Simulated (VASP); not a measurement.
**NF3 on the (0 0 1) face of WS2**

Wanted: the adsorption energy and geometry of NF3 on the (0 0 1) face of WS2. The molecule starts over a top site, tilted. The start is a cell from a database of measured crystal structures.

Calculated with VASP 6.6.1; RPBE with D3(BJ), no spin polarisation; plane waves and PAW (S, W), in the first sound run; inputs show where later runs differ.

### 1. Starting point

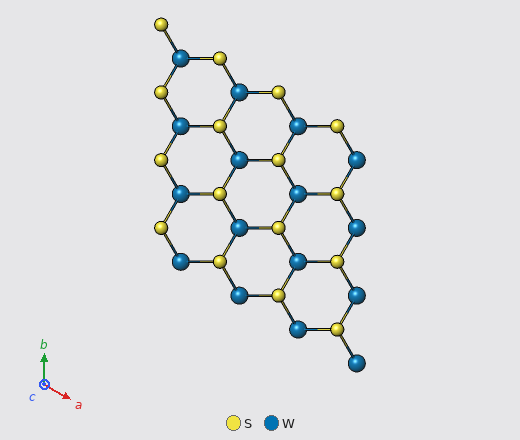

Start, viewed from above; sulfur yellow, tungsten blue. 2×2×1 cells are drawn.

The cell holds 12 atoms: 8 S and 4 W. Its edges and angles: a = 6.316 Å, b = 6.316 Å, c = 22.827 Å, α = 90.0°, β = 90.0°, γ = 120.0°. It derives from WS2. the (0 0 1) slab of WS2, cut from the database cell. Vacuum lies along c.

Structure file:

```
S W
1.0
     6.31600    0.00000    0.00000
    -3.15800    5.46982    0.00000
     0.00000    0.00000   22.82676
S W
8 4
Cartesian
  3.1580 1.8233 7.9400
  1.5790 4.5582 7.9400
  0.0000 1.8233 7.9400
  -1.5790 4.5582 7.9400
  3.1580 1.8233 11.0704
  1.5790 4.5582 11.0704
  0.0000 1.8233 11.0704
  -1.5790 4.5582 11.0704
  1.5790 0.9116 9.5240
  0.0000 3.6465 9.5240
  4.7370 0.9116 9.5240
  3.1580 3.6465 9.5240
```

### 2. Surface relaxation

The free atoms relax, while those held by selective dynamics keep their cut positions.

Contents of INCAR:

```
SYSTEM = WS2
PREC = Normal
ENCUT = 400
EDIFF = 1E-05
NELM = 120
ISMEAR = 0
SIGMA = 0.05
LREAL = Auto
ALGO = Fast
GGA = RP
IVDW = 12
NBANDS = 48
LORBIT = 11
LWAVE = .FALSE.
LCHARG = .FALSE.
NCORE = 4
IBRION = 2
NSW = 40
ISIF = 2
EDIFFG = -0.03
POTIM = 0.4
MAXMIX = 40
IDIPOL = 3
LDIPOL = .TRUE.
DIPOL = 0.5 0.5 0.417
```

Contents of POSCAR:

```
WS2
1.0
    6.3160015371      0.0000000000      0.0000000000
   -3.1580007687      5.4698177815      0.0000000000
    0.0000000000      0.0000000000     22.8267553070
S W
8 4
Selective dynamics
Direct
    0.6666666700      0.3333333300      0.3478374300  F F F
    0.6666666700      0.8333333300      0.3478374300  F F F
    0.1666666700      0.3333333300      0.3478374300  F F F
    0.1666666700      0.8333333300      0.3478374300  F F F
    0.6666666700      0.3333333300      0.4849727900  T T T
    0.6666666700      0.8333333300      0.4849727900  T T T
    0.1666666700      0.3333333300      0.4849727900  T T T
    0.1666666700      0.8333333300      0.4849727900  T T T
    0.3333333300      0.1666666700      0.4172286300  T T T
    0.3333333300      0.6666666700      0.4172286300  T T T
    0.8333333300      0.1666666700      0.4172286300  T T T
    0.8333333300      0.6666666700      0.4172286300  T T T
```

Contents of KPOINTS:

```
Automatic mesh
0
Gamma
3 3 1
0 0 0
```

PAW data sets: S and W (PBE family, release 64).

Launch:

```sh
> mpirun -np 4 vasp_std
```

The program printed:

```text
[banner, memory and clock lines left out]
running    4 mpi-ranks, on    1 nodes
 distrk:  each k-point on    4 cores,    1 groups
 distr:  one band on    4 cores,    1 groups

 POSCAR found type information on POSCAR S W
 POSCAR found :  2 types and      12 ions
|                                                                             |
|               ----> ADVICE to this user running VASP <----                  |
|                                                                             |
|     You enforced a specific xc type in the INCAR file but a different       |
|     [... a line on the potential file left out ...]
|     I HOPE YOU KNOW WHAT YOU ARE DOING!                                     |
|                                                                             |

 LDA part: xc-table for (Slater+PW92), standard interpolation
 POSCAR, INCAR and KPOINTS ok, starting setup
 FFT: planning ... GRIDC
 FFT: planning ... GRID_SOFT
 FFT: planning ... GRID
 WAVECAR not read
 entering main loop
       N       E                     dE             d eps       ncg     rms          rms(c)
DAV:   1     0.549440732499E+03    0.54944E+03   -0.21253E+04   288   0.908E+02
DAV:   2    -0.486047601128E+01   -0.55430E+03   -0.53374E+03   448   0.209E+02
DAV:   3    -0.926494979449E+02   -0.87789E+02   -0.87224E+02   336   0.946E+01
DAV:   4    -0.955067351885E+02   -0.28572E+01   -0.28383E+01   400   0.204E+01
DAV:   5    -0.955810467820E+02   -0.74312E-01   -0.74143E-01   424   0.291E+00    0.561E+01
RMM:   6    -0.904699902497E+02    0.51111E+01   -0.17636E+01   300   0.128E+01    0.224E+01
RMM:   7    -0.899176112876E+02    0.55238E+00   -0.40470E+00   292   0.768E+00    0.130E+01
RMM:   8    -0.900195595520E+02   -0.10195E+00   -0.19181E+00   292   0.464E+00    0.352E+00
RMM:   9    -0.899652407869E+02    0.54319E-01   -0.31879E-01   297   0.274E+00    0.179E+00
RMM:  10    -0.899496095763E+02    0.15631E-01   -0.11811E-01   293   0.120E+00    0.208E+00
RMM:  11    -0.899494728122E+02    0.13676E-03   -0.25757E-02   321   0.582E-01    0.653E-01
RMM:  12    -0.899479978912E+02    0.14749E-02   -0.72612E-03   337   0.264E-01    0.302E-01
RMM:  13    -0.899479270286E+02    0.70863E-04   -0.15695E-03   327   0.125E-01    0.202E-01
RMM:  14    -0.899487185068E+02   -0.79148E-03   -0.60475E-04   296   0.953E-02    0.930E-02
RMM:  15    -0.899487594271E+02   -0.40920E-04   -0.21699E-04   302   0.540E-02    0.729E-02
RMM:  16    -0.899493499716E+02   -0.59054E-03   -0.15882E-04   266   0.375E-02    0.648E-02
RMM:  17    -0.899495193894E+02   -0.16942E-03   -0.47514E-05   212   0.183E-02    0.431E-02
RMM:  18    -0.899496196789E+02   -0.10029E-03   -0.10086E-05   183   0.103E-02    0.229E-02
RMM:  19    -0.899497497315E+02   -0.13005E-03   -0.82015E-06   185   0.876E-03    0.733E-03
RMM:  20    -0.899497553371E+02   -0.56055E-05   -0.27677E-06   176   0.568E-03
   1 F= -.11337410E+03 E0= -.11337410E+03  d E =-.113374E+03
 curvature:   0.00 expect dE= 0.000E+00 dE for cont linesearch  0.000E+00
 trial: gam= 0.00000 g(F)=  0.687E-01 g(S)=  0.000E+00 ort = 0.000E+00 (trialstep = 0.100E+01)
 search vector abs. value=  0.687E-01
 bond charge predicted
       N       E                     dE             d eps       ncg     rms          rms(c)
DAV:   1    -0.899586834971E+02   -0.89338E-02   -0.66964E+00   320   0.879E+00    0.124E+00
RMM:   2    -0.899681385302E+02   -0.94550E-02   -0.94311E-02   290   0.125E+00    0.938E-01
RMM:   3    -0.899633313603E+02    0.48072E-02   -0.24429E-02   293   0.681E-01    0.248E-01
RMM:   4    -0.899631665388E+02    0.16482E-03   -0.63108E-03   299   0.298E-01    0.160E-01
RMM:   5    -0.899634355763E+02   -0.26904E-03   -0.14556E-03   329   0.129E-01    0.919E-02
RMM:   6    -0.899633537172E+02    0.81859E-04   -0.26109E-04   310   0.564E-02    0.609E-02
RMM:   7    -0.899634368581E+02   -0.83141E-04   -0.65953E-05   258   0.291E-02    0.285E-02
RMM:   8    -0.899634483279E+02   -0.11470E-04   -0.22472E-05   190   0.167E-02    0.139E-02
RMM:   9    -0.899634498888E+02   -0.15609E-05   -0.52016E-06   180   0.921E-03
   2 F= -.11340336E+03 E0= -.11340336E+03  d E =-.292626E-01
[...]
3 F= -.11340397E+03 E0= -.11340397E+03  d E =-.298691E-01
[...]
4 F= -.11342596E+03 E0= -.11342596E+03  d E =-.219851E-01
 trial-energy change:   -0.021985  1 .order   -0.022727   -0.029887   -0.015567
 step:   2.0377(harm=  2.0377)  dis= 0.00000  next Energy=  -113.435157 (dE=-0.312E-01)
 bond charge predicted
       N       E                     dE             d eps       ncg     rms          rms(c)
DAV:   1    -0.898515495817E+02    0.71643E-01   -0.24598E+00   288   0.538E+00    0.843E-01
RMM:   2    -0.898581466852E+02   -0.65971E-02   -0.83923E-02   288   0.146E+00    0.323E-01
RMM:   3    -0.898601728486E+02   -0.20262E-02   -0.20562E-02   315   0.600E-01    0.184E-01
RMM:   4    -0.898607018321E+02   -0.52898E-03   -0.47084E-03   352   0.259E-01    0.130E-01
RMM:   5    -0.898606460292E+02    0.55803E-04   -0.27664E-04   309   0.664E-02    0.982E-02
RMM:   6    -0.898606023234E+02    0.43706E-04   -0.10654E-04   266   0.342E-02    0.679E-02
RMM:   7    -0.898606027292E+02   -0.40580E-06   -0.81455E-05   257   0.286E-02
   5 F= -.11343352E+03 E0= -.11343352E+03  d E =-.295536E-01
 curvature:  -1.46 expect dE=-0.958E-05 dE for cont linesearch -0.899E-05
 trial: gam= 0.00000 g(F)=  0.658E-05 g(S)=  0.000E+00 ort =-0.520E-03 (trialstep = 0.119E+01)
 search vector abs. value=  0.658E-05
 reached required accuracy - stopping structural energy minimisation
```

Elapsed: 54 s, on 4 MPI ranks of Intel Xeon Platinum 8488C (Sapphire Rapids), shared host; peak memory 0.79 GiB.

The logs omit lines about the potential files and the build; timing stands in the text.

OUTCAR, selected parts (step 2):

```text
ion  position               nearest neighbor table
   1  0.667  0.333  0.348-  11 2.42   9 2.42  12 2.42
   2  0.667  0.833  0.348-  12 2.42  10 2.42  11 2.42
   3  0.167  0.333  0.348-   9 2.42  11 2.42  10 2.42
   4  0.167  0.833  0.348-  10 2.42  12 2.42   9 2.42
   5  0.667  0.333  0.485-  11 2.39   9 2.39  12 2.39
   6  0.667  0.833  0.485-  12 2.39  10 2.39  11 2.39
   7  0.167  0.333  0.485-   9 2.39  11 2.39  10 2.39
   8  0.167  0.833  0.485-  10 2.39  12 2.39   9 2.39
   9  0.333  0.167  0.417-   7 2.39   5 2.39   8 2.39   3 2.42   1 2.42   4 2.42  12 3.16  12 3.16
                            11 3.16  11 3.16  10 3.16  10 3.16
  10  0.333  0.667  0.417-   8 2.39   6 2.39   7 2.39   4 2.42   2 2.42   3 2.42  11 3.16  11 3.16
                            12 3.16  12 3.16   9 3.16   9 3.16
  11  0.833  0.167  0.417-   5 2.39   7 2.39   6 2.39   1 2.42   3 2.42   2 2.42  10 3.16  10 3.16
                             9 3.16   9 3.16  12 3.16  12 3.16
  12  0.833  0.667  0.417-   6 2.39   8 2.39   5 2.39   2 2.42   4 2.42   1 2.42   9 3.16   9 3.16
                            10 3.16  10 3.16  11 3.16  11 3.16

  LATTYP: Found a hexagonal cell.
 ALAT       =     6.3160015371
 C/A-ratio  =     3.6141149069

 Subroutine GETGRP returns: Found  6 space group operations
 (whereof  6 operations were pure point group operations)

The static configuration has the point symmetry C_3v.

 Found      3 irreducible k-points:

   k-points           NKPTS =      3   k-points in BZ     NKDIM =      3   number of bands    NBANDS=     48

   dimension x,y,z NGX =    32 NGY =   32 NGZ =  112
   dimension x,y,z NGXF=    64 NGYF=   64 NGZF=  224

   ENCUT  =  400.0 eV  29.40 Ry    5.42 a.u.  10.30 10.30 37.22*2*pi/ulx,y,z

   NELECT =      72.0000    total number of electrons

 k-points in reciprocal lattice and weights: Automatic mesh
   0.00000000  0.00000000  0.00000000       0.111
   0.33333333 -0.00000000  0.00000000       0.667
   0.33333333  0.33333333  0.00000000       0.222

 Edisp (eV)  -23.50276

 dipolmoment           0.000000      0.000000      0.001200 electrons x Angstroem

 average (electrostatic) potential at core
       1 -94.1123       2 -94.1123       3 -94.1123       4 -94.1123       5 -94.1104
       6 -94.1104       7 -94.1104       8 -94.1104       9 -48.2985      10 -48.2985
      11 -48.2985      12 -48.2985

 E-fermi :  -2.2755

 k-point     1 :       0.0000    0.0000    0.0000
  band No.  band energies     occupation
    ...
     32      -3.8303      2.00000
     33      -3.4773      2.00000
     34      -3.4773      2.00000
     35      -3.4773      2.00000
     36      -2.5457      2.00000
     37       0.3724      0.00000
     38       0.3724      0.00000
     39       0.3725      0.00000
     40       0.4338      0.00000
     41       0.4338      0.00000
    ...

 k-point     2 :       0.3333   -0.0000    0.0000
  band No.  band energies     occupation
    ...
     32      -3.9235      2.00000
     33      -3.7633      2.00000
     34      -3.1695      2.00000
     35      -3.1695      2.00000
     36      -2.8860      2.00000
     37      -0.0516      0.00000
     38       0.0986      0.00000
     39       0.0986      0.00000
     40       0.1037      0.00000
     41       0.1629      0.00000
    ...

 k-point     3 :       0.3333    0.3333    0.0000
  band No.  band energies     occupation
    ...
     32      -3.8786      2.00000
     33      -3.4233      2.00000
     34      -3.4233      2.00000
     35      -3.4233      2.00000
     36      -2.5391      2.00000
     37      -0.6999      0.00000
     38      -0.4115      0.00000
     39      -0.4115      0.00000
     40      -0.4115      0.00000
     41       0.3558      0.00000
    ...

 Edisp (eV)  -23.57292

  Total     -18.34511   -18.34511    -0.02146     0.00000     0.00000    -0.00000
  in kB     -37.27105   -37.27105    -0.04359     0.00000     0.00000    -0.00000
  external pressure =      -24.86 kB  Pullay stress =        0.00 kB

  energy-cutoff  :      400.00
  volume of cell :      788.60
      direct lattice vectors                 reciprocal lattice vectors
     6.316001537  0.000000000  0.000000000     0.158328017  0.091410723  0.000000000
    -3.158000769  5.469817781  0.000000000     0.000000000  0.182821447  0.000000000
     0.000000000  0.000000000 22.826755307     0.000000000  0.000000000  0.043808241

 POSITION                                       TOTAL-FORCE (eV/Angst)
 -----------------------------------------------------------------------------------
      3.15800      1.82327      7.94000        -0.000000      0.000000     -0.009178
      1.57900      4.55818      7.94000        -0.000000     -0.000000     -0.009178
      0.00000      1.82327      7.94000        -0.000000     -0.000000     -0.009178
     -1.57900      4.55818      7.94000         0.000000     -0.000000     -0.009178
      3.15800      1.82327     11.02852         0.000000      0.000000      0.005093
      1.57900      4.55818     11.02852        -0.000000     -0.000000      0.005093
      0.00000      1.82327     11.02852         0.000000      0.000000      0.005093
     -1.57900      4.55818     11.02852        -0.000000     -0.000000      0.005093
      1.57900      0.91164      9.48436         0.000000      0.000000      0.004085
     -0.00000      3.64655      9.48436         0.000000      0.000000      0.004085
      4.73700      0.91164      9.48436         0.000000     -0.000000      0.004085
      3.15800      3.64655      9.48436         0.000000     -0.000000      0.004085
 -----------------------------------------------------------------------------------
    total drift:                               -0.000128      0.000074      0.080792

  FREE ENERGIE OF THE ION-ELECTRON SYSTEM (eV)
  ---------------------------------------------------
  free  energy   TOTEN  =      -113.4335238640 eV

  energy  without entropy=     -113.4335238640  energy(sigma->0) =     -113.43352386

 reached required accuracy - stopping structural energy minimisation

 vacuum level on the upper side and lower side of the slab         2.895         2.869

 total charge
# of ion       s       p       d       tot
------------------------------------------
    1        1.362   2.386   0.000   3.748
    2        1.362   2.386   0.000   3.748
    3        1.362   2.386   0.000   3.748
    4        1.362   2.386   0.000   3.748
    5        1.362   2.386   0.000   3.747
    6        1.362   2.386   0.000   3.747
    7        1.362   2.386   0.000   3.747
    8        1.362   2.386   0.000   3.747
    9        0.582   0.744   4.283   5.610
   10        0.582   0.744   4.283   5.610
   11        0.582   0.744   4.283   5.610
   12        0.582   0.744   4.283   5.610
--------------------------------------------------
tot         13.224  22.061  17.133  52.418
```

CONTCAR:

```
WS2
   1.00000000000000
     6.3160015371000000    0.0000000000000000    0.0000000000000000
    -3.1580007687000000    5.4698177814999998    0.0000000000000000
     0.0000000000000000    0.0000000000000000   22.8267553069999991
  S               W
     8     4
Selective dynamics
Direct
     0.6666666699999979    0.3333333300000021    0.3478374299999984   F   F   F
     0.6666666699999979    0.8333333300000021    0.3478374299999984   F   F   F
     0.1666666699999979    0.3333333300000021    0.3478374299999984   F   F   F
     0.1666666699999979    0.8333333300000021    0.3478374299999984   F   F   F
     0.6666666699999979    0.3333333300000021    0.4831399383809628   T   T   T
     0.6666666699999979    0.8333333300000021    0.4831399383809628   T   T   T
     0.1666666699999979    0.3333333300000021    0.4831399383809628   T   T   T
     0.1666666699999979    0.8333333300000021    0.4831399383809628   T   T   T
     0.3333333300000021    0.1666666699999979    0.4154930080533649   T   T   T
     0.3333333300000021    0.6666666699999979    0.4154930080533649   T   T   T
     0.8333333300000021    0.1666666699999979    0.4154930080533649   T   T   T
     0.8333333300000021    0.6666666699999979    0.4154930080533649   T   T   T
```

This run has no spin polarisation, although W can carry a moment. The gap is read on the k-mesh alone, so it is an upper bound where the band edges lie off the mesh. LASPH is off, so gradient terms of the non-spherical density inside the spheres are left out; for open d or f shells this can shift gaps and moments. The PAW data sets were made with PBE, which is usual practice but a small mismatch for other functionals. The data set W keeps the semicore shell frozen, which is cheaper and a little less accurate. The run keeps the 6 symmetry operations of its start, so it cannot find a distortion of lower symmetry.

The steps of the relaxation:

| step | energy less that of the first step (eV) | largest force (eV/Å) |
| --- | --- | --- |
| 1 | 0.0000 | 0.6582 |
| 2 | -0.0293 | 0.4806 |
| 3 | -0.0299 | 0.4384 |
| 4 | -0.0519 | 0.2304 |
| 5 | -0.0594 | 0.0051 |

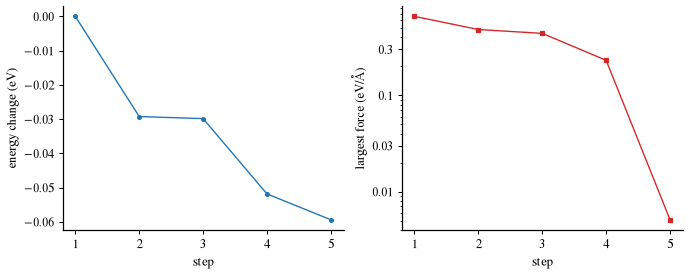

Energy and largest force along the relaxation.

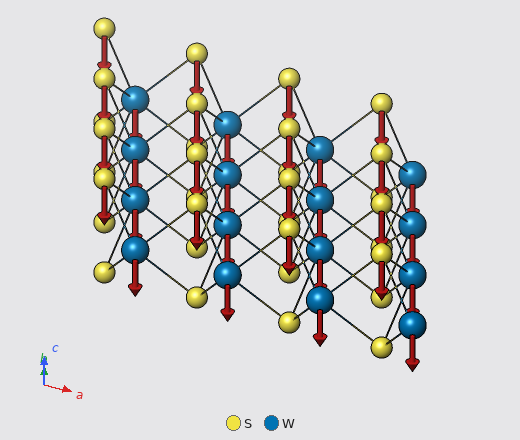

Displacements in the relaxation, exaggerated; the longest in the cell stands for 0.04 Å. 2×2×1 cells are drawn.

The atoms that moved most (Å):

```csv
atom,dx,dy,dz,length
S8,0.000,0.000,-0.042,0.042
S7,0.000,0.000,-0.042,0.042
S6,0.000,0.000,-0.042,0.042
S5,0.000,0.000,-0.042,0.042
W12,0.000,0.000,-0.040,0.040
W11,0.000,0.000,-0.040,0.040
W10,0.000,0.000,-0.040,0.040
W9,0.000,0.000,-0.040,0.040
```

The relaxed structure:

```xyz
12
Lattice="6.3160 0.0000 0.0000 -3.1580 5.4698 0.0000 0.0000 0.0000 22.8268" Properties=species:S:1:pos:R:3
S     3.1580    1.8233    7.9400
S     1.5790    4.5582    7.9400
S     0.0000    1.8233    7.9400
S    -1.5790    4.5582    7.9400
S     3.1580    1.8233   11.0285
S     1.5790    4.5582   11.0285
S     0.0000    1.8233   11.0285
S    -1.5790    4.5582   11.0285
W     1.5790    0.9116    9.4844
W     0.0000    3.6465    9.4844
W     4.7370    0.9116    9.4844
W     3.1580    3.6465    9.4844
```

A gap read on the k-mesh alone can miss the band edges.

This step gave:

```yaml
electronic_cycles: 51
electrons: 72
free_energy_toten: -113.4335 eV
fermi_energy: -2.276 eV
metallic: no
dipole_moment: 0, 0, 0.0012 e·Å
gap_on_the_k_mesh: 1.839 eV
least_direct_gap_on_the_k_mesh: 1.839 eV
```

The run ended after 5 ionic steps, 0.059 eV below its first step, once the forces on the free atoms met EDIFFG = -0.03.

[end of part 1 of 5]

[Lines on the potential files, build, host, timing and source positions are cut from VASP's logs without a mark.]

[Logs are printed without paths, hosts, clocks, repeated set-up lines and the standing remarks that a program may print on its own settings, such as how far it seeks lower states.]

[Hosts, paths, dates, database ids (printed as entryN), source tags and the programs' standing remarks are cut or masked in the printed files.]

[Runs that stopped without an error message from VASP are left out.]

[In band tables of VASP the shares of atoms and orbitals are scaled to a sum of 1 inside the atoms' spheres.]
